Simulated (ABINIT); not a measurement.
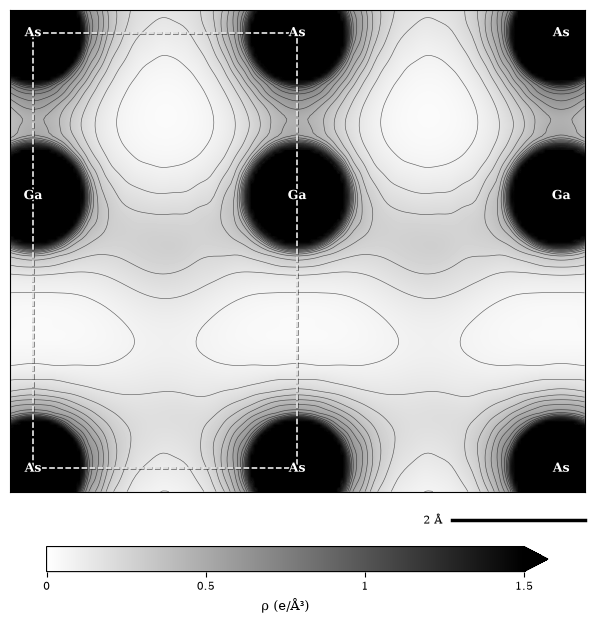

Figure. GaAs. Valence charge density (pseudo) on the (100) plane of the conventional cell.

Space group P6₃mc; a structure from a database of computed crystals, not necessarily the ambient phase; computed pressure about 3 GPa in this cell.

The calculation used ABINIT 10.8.3, Kohn-Sham DFT of a periodic cell, PBE, JTH PAW PBE v2.0.

Core electrons are frozen (PAW), and the valence fields are smoothed inside the atomic spheres.

Q: Read the bonding off the picture.

A:
- The plane passes through As and Ga nuclei.
- Ga–As (2.46 Å): ρ is about 0.48 e/Å³ halfway.
- Between the atoms the lowest density in this plane is 0.03 e/Å³.

Q: Does the calculation give a band gap?

A: It is gapped, with a Kohn–Sham gap of 0.46 eV on the k-point mesh, an upper bound to the gap of this method.

The PBE single point behind this (4 atoms in its input) took 90 s of wall time on one thread of Arm Neoverse V1. Command: `abinit run.abi > log 2>&1`. The host was shared with other jobs.
